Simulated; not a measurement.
# Charge state 0 of Sc_i (4-fold void) in ScF3 (Pm-3m), part 2 of 2

Wanted: the geometry of Sc_i (4-fold void) at charge 0 in ScF3 (Pm-3m), and the states that it brings. We take a cell of 48 host atoms with 1 Sc put in.

Plane-wave PAW DFT, LDA; relaxation and single points of a defect supercell.

So far: The starting structure; Relaxing the atoms, LDA.

## (2) Relaxing the atoms, LDA (continued)

Level of this step: plane-wave PAW DFT, LDA; relaxation of all atoms of a defect supercell.

Step by step (22 of 25):

```
step  energy less that of the first step (eV)  largest force component (eV/Å)
   1                                   0.0000                          2.2367
   2                                  -1.1564                          1.1019
   3                                  -1.5817                          0.3711
   4                                  -1.6514                          0.1646
   6                                  -1.7576                          0.1580
   7                                  -1.7903                          0.1327
   8                                  -1.8017                          0.0944
   9                                  -1.8075                          0.0979
  10                                  -1.8145                          0.0806
  11                                  -1.8202                          0.0414
  12                                  -1.8234                          0.0250
  14                                  -1.8278                          0.0263
  15                                  -1.8292                          0.0208
  16                                  -1.8305                          0.0268
  17                                  -1.8320                          0.0210
  18                                  -1.8336                          0.0334
  19                                  -1.8361                          0.0355
  20                                  -1.8386                          0.0270
  22                                  -1.8403                          0.0318
  23                                  -1.8410                          0.0205
  24                                  -1.8405                          0.0424
  25                                  -1.8415                          0.0119
```

Relaxation steps 21, 24 were tried and not accepted.

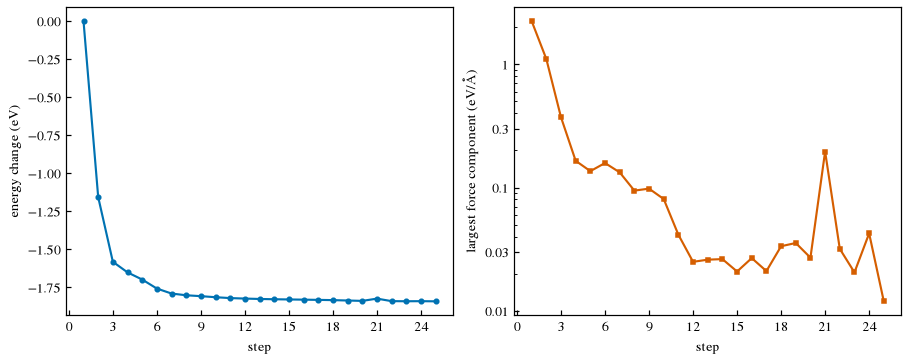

Energy and largest force along the relaxation.

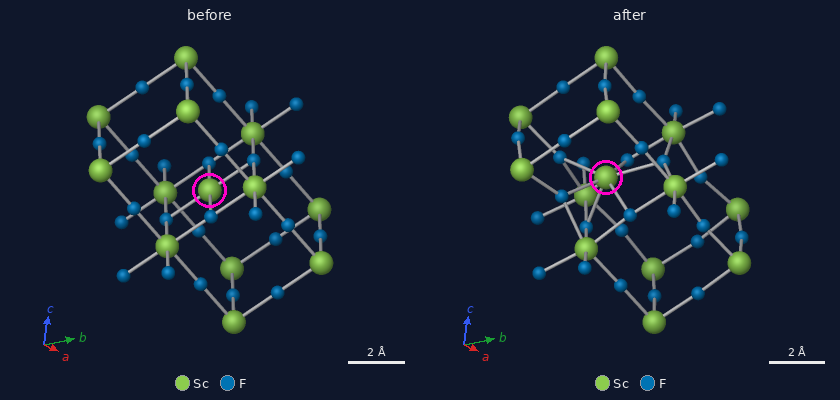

Before and after: the atoms that start within 5 Å of the centre. Sc49, which moves most, is ringed if it is among them.

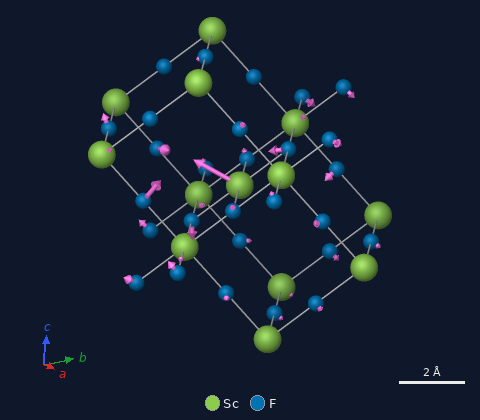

Displacements in the relaxation from the typed sites near the centre, exaggerated, the mean shift taken out; the longest in the cell stands for 0.99 Å.

The atoms that moved most (Å, from the sites as typed, ahead of the random displacement, the mean shift of all atoms taken out):

```
atom      dx      dy      dz  length
Sc49  -0.212   0.555  -0.789   0.987
 F14   0.636  -0.122  -0.113   0.657
 F41  -0.092   0.263   0.460   0.538
 F21  -0.188  -0.009  -0.294   0.349
 F20  -0.162  -0.258   0.060   0.311
 F16  -0.281   0.017  -0.009   0.282
 F46   0.071  -0.224   0.126   0.267
 F10  -0.126   0.215  -0.077   0.261
```

The largest force component ends at 0.0119 eV/Å, within the tolerance of 0.02 eV/Å. The energy fell by 1.84 eV, counted from the randomly displaced start.

Neighbours of Sc49 at the end:

```
atom  distance (Å)
 F20         2.129
  F9         2.189
 F11         2.197
 F21         2.197
 F41         2.215
 F14         2.219
 Sc3         2.739
 Sc5         2.879
```

## (3) Single point on the relaxed structure

This run also reports how far each state near the gap is spread, and the spin density at the nuclei.

Contents of q0_M1.point/input.yaml:

```yaml
crystal:
  checkpoint: "../q0_M1.relax.run"
  host: checkpoint
basis:
  ecutwfc: 420
  xc_grid: 2
hamiltonian:
  xc: lda
kpoints:
  mp_grid: { grid: [1, 1, 1], shift: [0.25, 0.25, 0.25] }
magnetization:
  spin_polarized: true
  initial_magnetization: 1
  spin_locking: { lock_magnetization: hard }
scf:
  occupations: { method: fixed }
  max_iter: 100
output:
  forces: true
  eigenvalues: true
  charged_corrections:
    epsilon: 2.28
    static_epsilon: 7.95
    defect_position: [0.250965, 0.749035, 0.374517]
  eigenstates: { localisation: true }
  populations: true
  efg: {}
  band_densities: [{ bands: [v1, v1] }, { bands: [c1, c1] }]
  write_density: true
  write_potential: true
  volumetric_format: npy
checkpoint:
  write: "../q0_M1.point.run"
  compress: false
  write_wavefunctions: false
  write_every: 100000
```

On the command line:

```sh
$ dft run input.yaml --threads 4 --pin off --max-ram 6594MiB --backend cpu --events-out ev --progress --plain --runs-dir out
```

Numbers of over 12 decimals in the logs are rounded to 6 here.

Output:

```text
[...]
crystal.checkpoint: the structure is that of <dir>, a `relax` run, at its step 25: its result, under lda at a charge of 0 e; 49 atoms read, 0 with a starting moment; no density is read with it (checkpoint.read); crystal.structure_sha256 for this input is
[...]
Crystal: 49 atoms, lattice volume = 752.610 Å³
Basis set: ecut = 420 eV, 14745 PW (Γ), exchange–correlation on 120×120×160 points (8 copies of the dense FFT grid, shifted against one another)
Bands: 247, of which v1, the nominal top of the filled ones, is band 198 counted from 1 (197 counted from 0)
Symmetry: 1 space group operations
[...]
k-points: 1
[...]
Starting moments: Σ|m| = 1 μB on 49 of 49 sites
[...]
SCF iter   1: F=—  HF=-55860.780846 eV  |F-HF|=—  |Δ(HF+E_count)|=         —  Δρ=7.84e-2 (↑7.58e-2 ↓7.84e-2)  dr2=2.72e2  dr2_m=2.34e-1  M=1.000 μB ∫|m|=1.103 μB  β_m=0.30  ethr=3.10e-3  ⟨swp⟩=4.0  Hψ=1468  notcnv=0  defer=80
[...]
SCF iter  20: F=-55820.156380 eV  HF=-55820.156380 eV  |F-HF|=6.33e-10  |Δ(HF+E_count)|=  7.28e-10  Δρ=4.98e-7 (↑4.98e-7 ↓3.26e-7)  dr2=6.83e-9  dr2_m=3.28e-10  M=1.000 μB ∫|m|=1.098 μB  ethr=1.25e-11  ⟨swp⟩=7.0  Hψ=2290  notcnv=0
SCF 1 converged in 20 iterations: F = -55820.156380 eV  dr2 = 6.83e-9
[...]
SCF converged after 20 iterations
[...]
Magnetization: 1.0000 μB (198.0000 up, 197.0000 down)
Absolute magnetization: 1.0950 μB (∫|ρ↑−ρ↓|, with the PAW one-centre terms)
[...]
Per-site moments (μB) at R_I (Å): [(0.036673, 0.815402), (0.027600, 0.814798), (0.023268, 0.810580), [... 46 left out ...]
Free energy (F): -55820.156380 eV
[...]
Internal energy: -55820.156380 eV  (E = F + TS)
E sigma→0 (E₀):  -55820.156380 eV
Fermi energy:    6.782387 (↑ 6.782387, ↓ 6.505706) eV
[...]
--- Forces (eV/Å), atoms counted from 1 ---
  atom   1  Sc     0.00231590    -0.00040903    -0.00338884
  atom   2  Sc     0.00462116     0.00374082     0.00423592
  atom   3  Sc     0.00470539    -0.00386450    -0.00425587
  [... 1 atom left out ...]
  atom   5  Sc    -0.00218706     0.00570367    -0.00109916
  atom   6  Sc    -0.00574341     0.00141149     0.00228938
  [... 2 atoms left out ...]
  atom   9  F     -0.00151930     0.00058335     0.00228529
  [... 1 atom left out ...]
  atom  11  F      0.00222961    -0.00224088    -0.00412652
  [... 2 atoms left out ...]
  atom  14  F     -0.00948755    -0.00515916     0.00540371
  [... 5 atoms left out ...]
  atom  20  F      0.00568076     0.01196519     0.00050283
  atom  21  F     -0.00372703     0.00120892    -0.00328865
  [... 3 atoms left out ...]
  atom  25  Sc     0.00282666     0.00208207     0.00207803
  [... 23 atoms left out ...]
  atom  49  Sc     0.00708367     0.00014401     0.00078345
  max |Σ_I F_I| component: 1.68e-5 eV/Å
--- PAW observables at the nuclei: V_zz in 10²¹ V/m², potentials from the cell's mean, atoms counted from 1 ---
  [... 4 lines on atoms farther from the defect left out ...]
  atom   3  Sc V_zz =    +2.143289   η = 0.3938   by run symmetry: allowed
            electrostatic potential = -2364.399662 V   contact ρ = 48230.630597 e/Å³   contact ρ_s (e/Å³): all electrons -0.015843, valence +0.027379
  [... 2 lines on atoms farther from the defect left out ...]
  atom   5  Sc V_zz =    +2.939108   η = 0.5086   by run symmetry: allowed
[...]
atom   6  Sc V_zz =    -1.594392   η = 0.8726   by run symmetry: allowed
[...]
atom   9  F  V_zz =    -4.237724   η = 0.5654   by run symmetry: allowed
[...]
atom  11  F  V_zz =    -4.351458   η = 0.6026   by run symmetry: allowed
[...]
atom  14  F  V_zz =    -4.822917   η = 0.5874   by run symmetry: allowed
[...]
atom  20  F  V_zz =    -3.908998   η = 0.0847   by run symmetry: allowed
[...]
atom  21  F  V_zz =    -4.427081   η = 0.2674   by run symmetry: allowed
[...]
atom  25  Sc V_zz =    -1.463173   η = 0.5326   by run symmetry: allowed
[...]
atom  49  Sc V_zz =    +5.560517   η = 0.5026   by run symmetry: allowed
[...]
--- Band table (eV) ---
[...]
--- Löwdin populations: 49 sites ---
  site symbol       q [e]    m [muB]
     0     Sc      9.6576     0.0616
     1     Sc      9.6596     0.0468
     2     Sc      9.8359     0.0455
  [... 1 atom left out ...]
     4     Sc      9.7687     0.0257
     5     Sc      9.7027     0.0596
  [... 2 atoms left out ...]
     8      F      7.4221     0.0006
  [... 1 atom left out ...]
    10      F      7.4321     0.0005
  [... 2 atoms left out ...]
    13      F      7.4649    -0.0012
  [... 5 atoms left out ...]
    19      F      7.3994     0.0027
    20      F      7.4471     0.0007
  [... 3 atoms left out ...]
    24     Sc      9.7058     0.0824
  [... 23 atoms left out ...]
    48     Sc     10.0328     0.2516
  spilling = 0.002282 (of n_electrons = 395.000000)
--- Band densities, each state counted as filled ---
  window                                       electrons  max residual (eV)  cut levels
  bands: [v1, v1]                    1.000000 + 1.000000             2.0e-4           0
  bands: [c1, c1]                    1.000000 + 1.000000             2.3e-4           0
```

It took 48 s on 4 threads of Arm Neoverse V2, shared host; peak memory 2 GiB; 3.1 min of CPU time.

The column dr2 measures how far the density is from self-consistency, as an energy; F and HF (Harris–Foulkes) agree once it is small.

States next to the filling edge at the first k-point, on the run's own zero (eigenstates.tsv). The participation number counts the atoms that a state is spread over, of 49; bands count from 0.

```
spin  band  energy (eV)  occupation  participation  largest share on  share
down   191       -0.056        1.00           10.3               F38   0.18
down   192       -0.046        1.00           11.9               F17   0.18
down   193       -0.030        1.00           16.6               F48   0.13
down   194        0.046        1.00           13.1               F22   0.14
down   195        0.112        1.00           12.0               F45   0.13
down   196        6.506        1.00            6.1              Sc49   0.33
down   197        6.893        0.00           16.3              Sc26   0.10
down   198        6.909        0.00           15.6              Sc26   0.11
down   199        6.918        0.00           15.2              Sc29   0.12
down   200        6.962        0.00           15.3              Sc26   0.13
down   201        7.103        0.00            8.1              Sc49   0.33
  up   192       -0.045        1.00           12.1               F17   0.18
  up   193       -0.030        1.00           16.8               F48   0.13
  up   194        0.046        1.00           13.1               F22   0.14
  up   195        0.113        1.00           12.0               F45   0.14
  up   196        6.441        1.00            5.6              Sc49   0.35
  up   197        6.782        1.00           15.7              Sc49   0.17
  up   198        6.846        0.00           11.0              Sc49   0.25
  up   199        6.874        0.00           14.4              Sc26   0.13
  up   200        6.894        0.00           13.7              Sc28   0.13
  up   201        6.931        0.00           13.1              Sc26   0.16
  up   202        7.060        0.00           16.7              Sc28   0.11
```

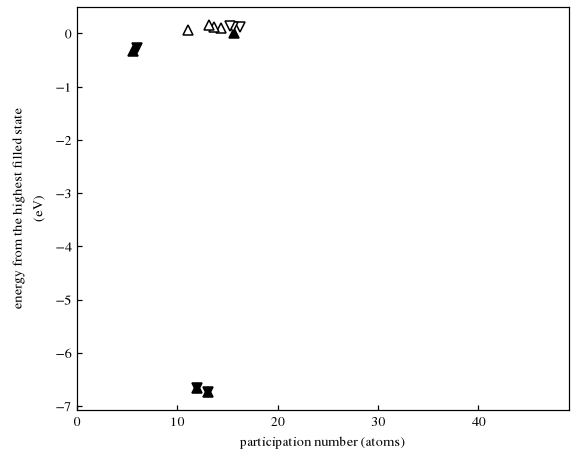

States next to the filling edge at the first k-point: energy against spread. Filled marks are occupied, open marks empty; triangles up and down are the spins.

Under LDA at one point at (¼, ¼, ¼), the highest filled state is spin up, spread over 16 of 49 atoms, and the lowest empty one, 0.06 eV above it, is spin up, spread over 11 of 49 atoms.

Valence electrons by atom (Löwdin), nearest atoms first, with the excess over far atoms of the same element, which can also hold differences between inequivalent host sites (the log counts sites from 0):

```
atom  distance from the centre (Å)  electrons  excess
Sc49                          0.98     10.033   0.371
 F21                          1.69      7.447   0.012
 F11                          1.90      7.432  -0.003
  F9                          2.07      7.422  -0.013
 F20                          2.18      7.399  -0.035
 Sc6                          2.86      9.703   0.041
 Sc3                          2.86      9.836   0.174
 Sc5                          2.91      9.769   0.107
```

The largest moments in the atoms' spheres: Sc49 0.13, Sc28 0.05, Sc25 0.05, Sc26 0.04, Sc27 0.04, Sc29 0.04 μB.

Isotropic hyperfine couplings from the contact spin densities (Fermi contact term with core polarisation, no dipolar part), the largest:

```
atom  isotope  distance from the centre (Å)  contact spin density (e/Å³)  A (MHz)
Sc49     45Sc                          0.98                        0.338     54.4
 F34      19F                          4.46                       0.0238     14.9
 F32      19F                          4.44                       0.0216     13.4
 F43      19F                          4.60                       0.0205     12.8
Sc28     45Sc                          4.80                      -0.0704    -11.3
 F20      19F                          2.18                       0.0178     11.1
 F18      19F                          3.44                       0.0173     10.8
Sc26     45Sc                          4.81                      -0.0619    -10.0
Sc27     45Sc                          4.90                      -0.0558     -9.0
Sc30     45Sc                          4.92                      -0.0528     -8.5
```

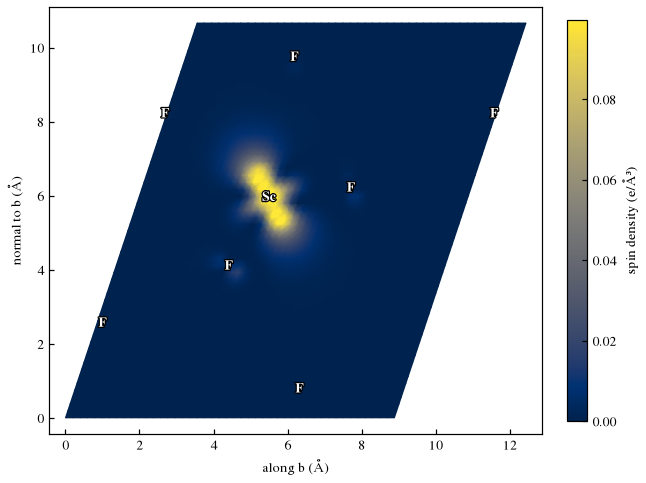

Spin density in the bc plane at fractional x = 0.251, through the centre, with atoms of F and Sc within 0.45 Å of it.

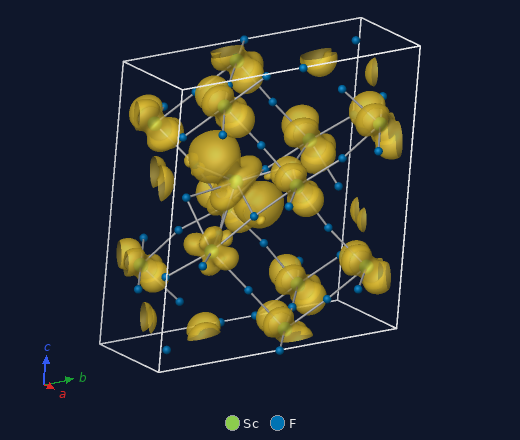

Surface of spin density = 0.0047 e/Å³, which holds about 70 % of the integral of its size. Bonds to atoms that aren't drawn are left out.

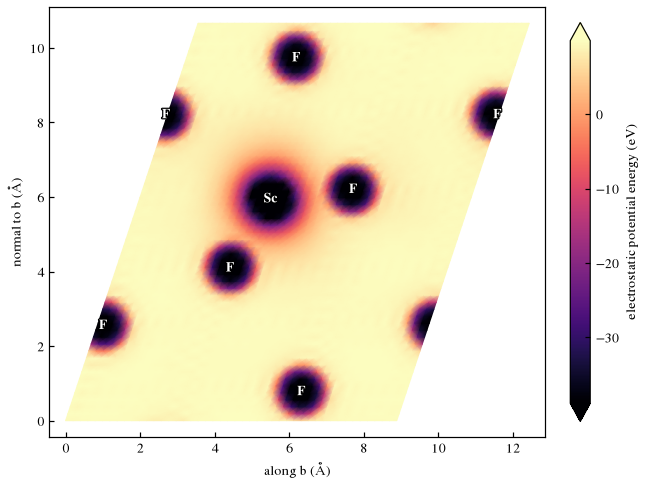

Electrostatic potential energy in the bc plane at fractional x = 0.251, through the centre, with atoms of F and Sc within 0.45 Å of it. With pseudopotentials it is smooth inside the atoms' cores, unlike the true potential.

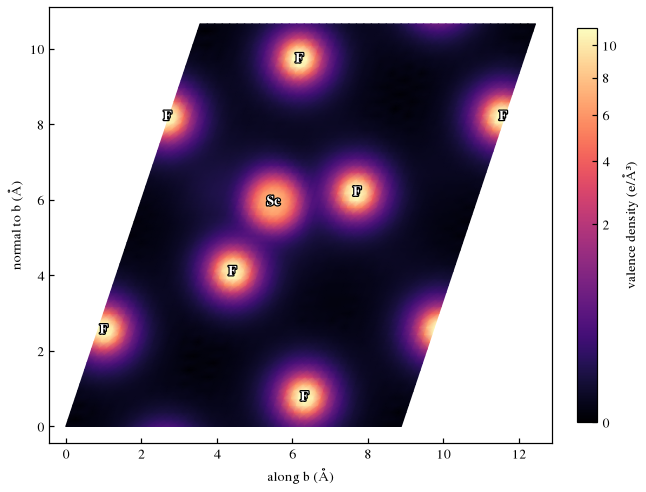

Valence density in the bc plane at fractional x = 0.251, through the centre, with atoms of F and Sc within 0.45 Å of it. It is the smooth field of the valence electrons, not physical close to the nuclei. The colour scale is stretched toward low values.

## (4) Outcome

- charge: 0
- total moment: 1.00 μB, locked in the input
- energy gained in the first finished relaxation of this state as set up: 1.84 eV, from the start as set up
- largest displacement from the places given at the start: 0.99 Å
- neighbours of Sc49: F 2.13, F 2.19, F 2.20, F 2.20, F 2.22, F 2.22 Å
- highest filled state at the first k-point: spin up, spread over 16 of 49 atoms
- lowest empty state at the first k-point: 0.06 eV above it, spin up, spread over 11 of 49 atoms

At charge 0 the cell relaxes by 1.84 eV from its start (a figure that depends in part on that start) in its first finished relaxation; after the last one (LDA) atoms stand up to 0.99 Å from the places given at the start; at the first k-point the highest filled state is spread over 16 of 49 atoms and the lowest empty one lies 0.06 eV above it. The energy fell by 1.842 eV from the randomly displaced start; against the sites as typed, Sc49 ends farthest off, by 0.99 Å, once the mean shift is taken out. Sc49 ends 0.98 Å from where it was put, so the defect's name tells the start alone. Under LDA the spin or a carrier reads as spread out; as far as it is, those hyperfine couplings shrink as the cell grows and aren't those of a centre alone. Keep in mind: one k-point off the zone centre stands for the whole zone; the images are only 8.9 Å apart; LDA makes the gap too small and tends to spread out bound carriers.

[Logs are printed without paths, hosts, clocks, repeated set-up lines and the standing remarks that a program may print on its own settings, such as how far it seeks lower states.]

[Hosts, paths, dates, database ids (printed as entryN), source tags and the programs' standing remarks are cut or masked in the printed files.]

[A defect's name tells the site on which it was built; relaxed atoms can leave that site.]

[For some hosts the program warned that the k-mesh of the response run may be too coarse for force constants and the static dielectric constant; such warnings are not shown here.]
